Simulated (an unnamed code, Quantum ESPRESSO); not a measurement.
# RbH (Fm-3m): a worked LO-TO splitting

Wanted: the LO mode of RbH (Fm-3m) from the TO mode and the field response.

Method: DFT LDA, scalar-relativistic, plane waves, PseudoDojo norm-conserving pseudopotentials, in Quantum ESPRESSO 8.0 development, patched.

The database entry behind the starting cell differs from later determinations by our own check (0.1 to 0.3 % short, probably kX units), so it need not match the best structure at ambient conditions.

## 1. The relaxed structure

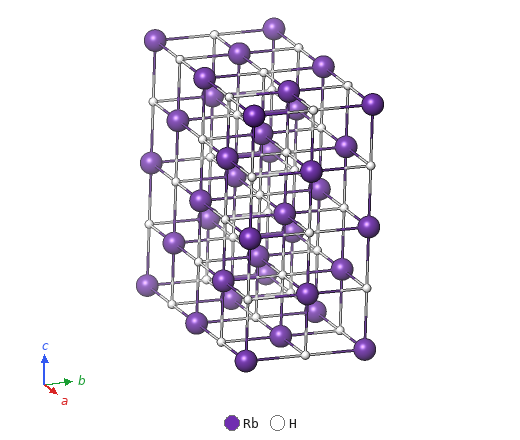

Start, viewed slightly off an axis; rubidium purple, hydrogen white. 2×1×2 cells are drawn. This picture shows the conventional cell, with its axes. Some periodic images of atoms are drawn too.

Structure file:

```cif
data_structure
_symmetry_space_group_name_H-M 'Fm-3m'
_symmetry_Int_Tables_number 225
_cell_length_a 5.7865
_cell_length_b 5.7865
_cell_length_c 5.7865
_cell_angle_alpha 90.000
_cell_angle_beta 90.000
_cell_angle_gamma 90.000
_cell_volume 193.75
loop_
_atom_site_label
_atom_site_type_symbol
_atom_site_symmetry_multiplicity
_atom_site_Wyckoff_symbol
_atom_site_fract_x
_atom_site_fract_y
_atom_site_fract_z
_atom_site_occupancy
Rb1 Rb 4 a 0.00000 0.00000 0.00000 1
H1 H 4 b 0.00000 0.50000 0.00000 1
```

This is the cell after its relaxation at this level of theory, not the database cell from which that began.

## 2. What the response run gave

A linear-response run on the relaxed cell, with the response to an electric field; only its zone-centre results are used. Cutoff 74 Ry, k mesh 8×8×8.

The log of the run:

```text
[banners, grids, parts of the stress and lines that vanish by symmetry left out]
Program PHONON v.8.0dev
     Dynamical matrices for q-points given in input
     (   1q-points):
[...]
Exchange-correlation= PW
                           (   1   4   0   0   0   0   0)
[...]
kinetic-energy cut-off    =      74.0000  Ry
     charge density cut-off    =     296.0000  Ry
     convergence threshold     =      1.0E-18
[...]
Exchange-correlation= PW
                           (   1   4   0   0   0   0   0)
[...]
q = (   0.0000000   0.0000000   0.0000000 )
     49 Sym.Ops. (with q -> -q+G )
     G cutoff =  448.2624  (  27989 G-vectors)     FFT grid: ( 45, 45, 45)
     number of k points=    29
[...]
Mode symmetry, O_h (m-3m)  point group:
[...]
Dielectric constant
[...]
End of electric fields calculation
          Dielectric constant in cartesian axis
          (       3.140105148      -0.000000000      -0.000000000 )
          (      -0.000000000       3.140105148       0.000000000 )
          (      -0.000000000       0.000000000       3.140105148 )
          Effective charges (d Force / dE) in cartesian axis without acoustic sum rule applied (asr)
           atom    1  Rb    Mean Z*:        1.03138
      Ex  (        1.03138        0.00000       -0.00000 )
      Ey  (        0.00000        1.03138        0.00000 )
      Ez  (       -0.00000        0.00000        1.03138 )
           atom    2  H     Mean Z*:       -1.03147
      Ex  (       -1.03147        0.00000        0.00000 )
      Ey  (        0.00000       -1.03147       -0.00000 )
      Ez  (        0.00000       -0.00000       -1.03147 )
          Effective charges Sum: Mean:       -0.00009
[...]
Effective charges (d Force / dE) in cartesian axis with asr applied:
           atom    1  Rb    Mean Z*:        1.03142
[...]
atom    2  H     Mean Z*:       -1.03142
[...]
Dielectric constant from finite-differences
          (       3.140162816       0.000000000       0.000000000 )
          (       0.000000000       3.140162816      -0.000000000 )
          (       0.000000000      -0.000000000       3.140162816 )
[...]
(       0.000000000      -0.000000000       0.000000000 )
          (      -0.000000000      -0.000000000       0.000000000 )
          (       0.000000000       0.000000000       0.000000000 )
          (       0.000000000      -0.000000000       0.000000000 )
          (       0.000000000       0.000000000      -0.000000000 )
          (       0.000000000      -0.000000000       0.000000000 )
          (       0.000000000       0.000000000      -0.000000000 )
          (      -0.000000000      -0.000000000       0.000000000 )
[...]
(       0.000000000      -0.000000000       0.000000000 )
          (       0.000000000       0.000000000       0.000000000 )
          (      -0.000000000      -0.000000000      -0.000000000 )
          (      -0.000000000      -0.000000000      -0.000000000 )
          (      -0.000000000      -0.000000000      -0.000000000 )
[...]
Representation #   1 modes #   1   2   3
[...]
End of self-consistent calculation
     Convergence has been achieved
     Representation #   2 modes #   4   5   6
[...]
End of self-consistent calculation
     Convergence has been achieved
[...]
Dielectric constant in cartesian axis
          (       3.140105148      -0.000000000      -0.000000000 )
          (      -0.000000000       3.140105148       0.000000000 )
          (      -0.000000000       0.000000000       3.140105148 )
          Effective charges (d Force / dE) in cartesian axis without acoustic sum rule applied (asr)
           atom    1  Rb    Mean Z*:        1.03138
      Ex  (        1.03138        0.00000       -0.00000 )
      Ey  (        0.00000        1.03138        0.00000 )
      Ez  (       -0.00000        0.00000        1.03138 )
           atom    2  H     Mean Z*:       -1.03147
      Ex  (       -1.03147        0.00000        0.00000 )
      Ey  (        0.00000       -1.03147       -0.00000 )
      Ez  (        0.00000       -0.00000       -1.03147 )
          Effective charges Sum: Mean:       -0.00009
[...]
Effective charges (d Force / dE) in cartesian axis with asr applied:
           atom    1  Rb    Mean Z*:        1.03142
[...]
atom    2  H     Mean Z*:       -1.03142
[...]
q = (    0.000000000   0.000000000   0.000000000 )
[...]
freq (    1) =      -0.012885 [THz] =      -0.429811 [cm-1]
     freq (    2) =      -0.012885 [THz] =      -0.429811 [cm-1]
     freq (    3) =      -0.012885 [THz] =      -0.429811 [cm-1]
     freq (    4) =      14.460258 [THz] =     482.342282 [cm-1]
     freq (    5) =      14.460258 [THz] =     482.342282 [cm-1]
     freq (    6) =      14.460258 [THz] =     482.342282 [cm-1]
[...]
Mode symmetry, O_h (m-3m)  point group:
     freq (   1-   3) =         -0.4  [cm-1]   --> T_1u G_15  G_4- I
     freq (   4-   6) =        482.3  [cm-1]   --> T_1u G_15  G_4- I

   JOB DONE.
```

```csv
quantity,value
cell volume Ω (Å³),48.438
mass of Rb (u),85.468
mass of H (u),1.008
"Born charge of Rb, raw (e)",1.031
"Born charge of H, raw (e)",-1.032
ε∞,3.140
ω(TO) after the sum rule (cm⁻¹),482.4
```

## 3. The calculation

The charges must sum to zero over the cell; taking off their mean, 0.000 e, leaves Z* = 1.031 e on Rb. In the polar mode Rb moves against H, so the reduced mass is μ = 85.47 × 1.01 / 86.48 = 0.996 u.

A longitudinal wave builds up a field that adds to the restoring force: ω(LO)² = ω(TO)² + 4π Z*² / (μ Ω ε∞), in Hartree atomic units. With μ = 1816 electron masses and Ω = 326.88 bohr³ the second term is 7.1721e-06 Ha², or 345476 cm⁻² (1 Ha = 219474.6 cm⁻¹).

So ω(LO) = √(232671 + 345476) = 760.4 cm⁻¹, and by the Lyddane-Sachs-Teller relation ε₀ = ε∞ (ω(LO)/ω(TO))² = 7.80.

## 4. Check against the program

The analysis program adds the same non-analytic term to the full matrix, here for q along (1 0 0).

The log of the run:

```text
[banner, memory and clock lines left out]
Program DYNMAT v.8.0dev

     Reading Dynamical Matrix from file g.dyn
     ...Force constants read
     ...epsilon and Z* read
     ...Raman cross sections read

     Polarizability (A^3 units)
     multiply by 0.583646 for Clausius-Mossotti correction (not under assume_isolated = 'mt')
         8.249243   -0.000000   -0.000000
        -0.000000    8.249243    0.000000
        -0.000000    0.000000    8.249243

     IR activities are in (D/A)^2/amu units

# mode   [cm-1]    [THz]      IR
    1     -0.00   -0.0000    0.0000
    2      0.00    0.0000    0.0000
    3      0.00    0.0000    0.0000
    4    482.36   14.4607   24.6362
    5    482.36   14.4607   24.6362
    6    760.35   22.7946   24.6362
```

ε₀ comes from the program's run without a direction of q.

```csv
quantity,by hand,program
ω(LO) (cm⁻¹),760.4,760.4
ε₀,7.80,7.80
```

## 5. Outcome

| Item | Value |
| --- | --- |
| TO mode | 482.4 cm⁻¹ |
| LO mode | 760.4 cm⁻¹ |
| static dielectric constant | 7.802 |

**Reading.** The LO mode of RbH (Fm-3m) lies at 760 cm⁻¹, 278 cm⁻¹ above the TO mode; the formula meets the program within 0.1 cm⁻¹, as it must for a cubic crystal with one polar mode. ω(LO)² − ω(TO)² goes with Z*²/ε∞: an error of 5 % in ε∞ would move the LO mode by 10.9 cm⁻¹, and semilocal functionals tend to overestimate ε∞. These are harmonic values at zero temperature, at the volume of this functional, for the structure held cubic; stability elsewhere in the zone is no part of this calculation.

Wall times in the study that this comes from, which may hold more runs than are used here (LDA, RbH, 2 atoms, k-mesh 8×8×8, cutoff 74 Ry), on shared hosts:

| program | run | hardware | runs | wall time |
| --- | --- | --- | --- | --- |
| Quantum ESPRESSO's pw.x | SCF | 2 MPI ranks of Intel Xeon Platinum 8488C (Sapphire Rapids) | 1 | 7.3 s |
| Quantum ESPRESSO's ph.x | phonons by linear response | 2 MPI ranks of Intel Xeon Platinum 8488C (Sapphire Rapids) | 1 | 4.4 min |
| Quantum ESPRESSO's dynmat.x | zone-centre modes, IR and Raman | 1 thread of Intel Xeon Platinum 8488C (Sapphire Rapids) | 2 | 0.75 to 0.83 s each |

Each time is that of one step. Some steps read the files of earlier runs, which need not all be listed here.

[Host names and launcher messages were left out of these logs when they were recorded.]

[Logs are printed without paths, hosts, clocks, repeated set-up lines and the standing remarks that a program may print on its own settings, such as how far it seeks lower states.]

[Hosts, paths, dates, database ids (printed as entryN), source tags and the programs' standing remarks are cut or masked in the printed files.]
